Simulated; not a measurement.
Single-point calculation, with input and output: CH₉BOSi

System: CH₉BOSi.
Method: RKS PBE0-D4/def2-TZVPP.

The geometry is the product side of a reaction. The reaction was set up to form B1–Si7 and O2–H6 and to break B1–O2 and H6–Si7 (atoms counted from 1 in the order of the input); sticks are drawn by distance alone. The geometry comes from this level: PBE0-D4/def2-TZVP.

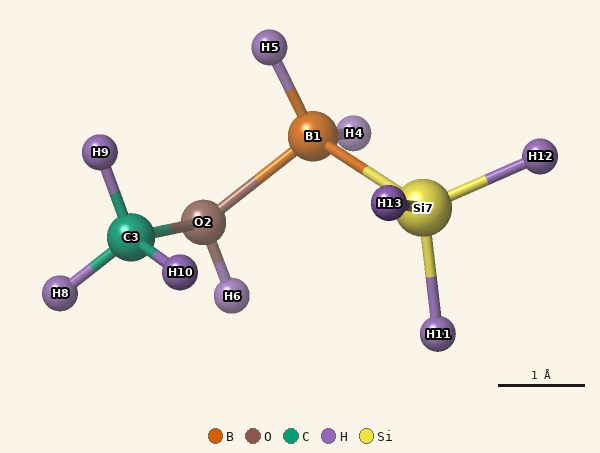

Fig. 1: The input geometry (ball-and-stick view, seen at a tilt; atoms are numbered from 1 in the order of the input).

Input file
```yaml
crystal:
  periodic: [false, false, false]
  atoms:
    - {symbol: B, position_ang: [-0.978606, -0.207061, 0.619670]}
    - {symbol: O, position_ang: [0.342040, 0.650761, 1.066364]}
    - {symbol: C, position_ang: [0.882806, 1.543048, 0.079765]}
    - {symbol: H, position_ang: [-1.269836, -0.786546, 1.637473]}
    - {symbol: H, position_ang: [-1.769591, 0.644065, 0.299582]}
    - {symbol: H, position_ang: [1.019635, 0.030423, 1.360364]}
    - {symbol: Si, position_ang: [-0.439517, -1.499510, -0.847923]}
    - {symbol: H, position_ang: [1.724829, 2.079624, 0.515590]}
    - {symbol: H, position_ang: [0.080351, 2.231998, -0.169695]}
    - {symbol: H, position_ang: [1.184081, 0.989501, -0.811244]}
    - {symbol: H, position_ang: [0.872605, -2.161234, -0.518378]}
    - {symbol: H, position_ang: [-1.428489, -2.601941, -1.022181]}
    - {symbol: H, position_ang: [-0.220308, -0.913130, -2.209386]}
basis:
  gaussian: {orbitals: def2-TZVPP}
hamiltonian: {xc: pbe0, dispersion: d4}
output: {orbitals: {seedname: orbitals}}
```

Hardware: 4 threads of Arm Neoverse V1, 23 GiB of memory available, shared host.

Run as:
```bash
dft run in.yaml --threads 4 --pin off --events-out ev --progress --plain --max-ram 9574MiB
```

The program's output
```
Functional definition: PBE0
  name "PBE0"
  cite "Adamo & Barone, J. Chem. Phys. 110, 6158 (1999) doi:10.1063/1.478522"
  cite "Perdew, Burke & Ernzerhof, Phys. Rev. Lett. 77, 3865 (1996) doi:10.1103/PhysRevLett.77.3865"
  parent pbe
  parameter a = 0.25
  parameter kappa = 0.804
  parameter beta = 0.06672455060314922
  exchange = (1 - a)*pbe_x(kappa = kappa, mu = beta*pi^2/3) + a*exact_x
  correlation = pbe_c(beta = beta)
1322 factors; their error is unknown
mean field evaluation 1: about -11773.1505 eV, gradient 4.3e1 eV
mean field evaluation 2: about -11772.6450 eV, gradient 4.7e1 eV
mean field evaluation 4: about -11777.5117 eV, gradient 2.6e0 eV
mean field evaluation 8: about -11777.5372 eV, gradient 3.9e-2 eV
mean field -11777.53722684 eV, -432.8165099848 hartree, gradient 3.1e-5 eV, S^2 0.000000; 0 other end points of the search recorded, 0 dependent functions left out
reference -11777.53726213 eV, -432.8165112816 hartree; 21, 21 occupied and 240, 240 virtual orbitals, 1322 factors
Total energy: -11777.73377969 eV, -432.8237331688 hartree
```

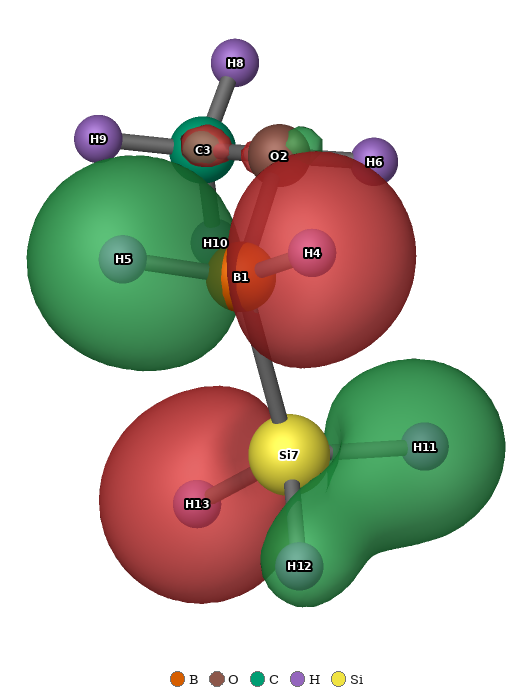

Fig. 2: One frontier orbital at ±0.1 Å⁻³ᐟ² (green and red are the two phases), seen at an oblique angle. The HOMO−1, at −8.32 eV. Its weight (Hirshfeld) is mainly on B1 (25 %), Si7 (20 %), H4 (15 %), H5 (15 %) and H13 (15 %).

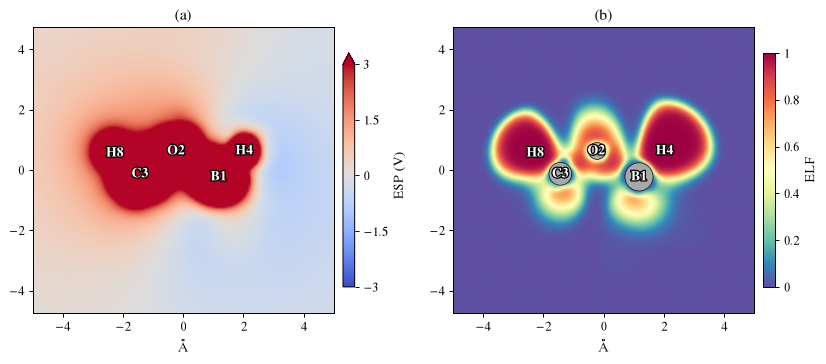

Fig. 3: (a) molecular electrostatic potential; (b) ELF on the plane of atoms O2, C3 and H8. Grey discs, where drawn, cover atomic cores. C–O (1.44 Å): the ELF peaks at about 0.90 between the atoms (a polar covalent bond). B–O (1.64 Å): the ELF peaks at about 0.90 between the atoms, which marks a shared but strongly polarised pair. B–H (1.21 Å): the ELF climbs to about 1 towards the hydrogen; a covalent bond by its length.

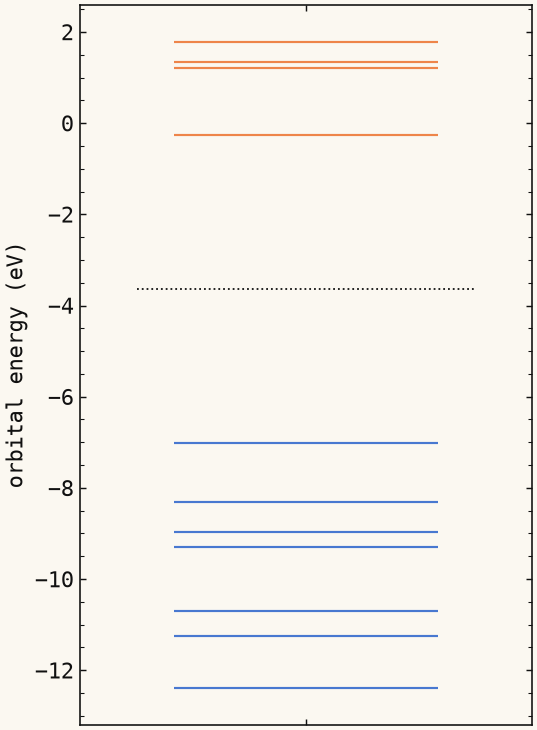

Fig. 4: Orbital energies near the frontier; the dotted line parts filled from empty levels, and levels within 0.02 eV of each other stand side by side. Highest filled −7.02 eV, lowest empty −0.26 eV, 6.76 eV apart.

Results in brief

- outcome: converged
- total energy: −11777.7338 eV
- mean-field energy: −11777.5373 eV
- dispersion energy: −0.1965 eV
- SCF solution under orbital rotations: stable
- HOMO: −7.02 eV
- LUMO: −0.26 eV
- wall time: 2.7 s (CPU time 10 s)
- peak memory: 0.6 GiB
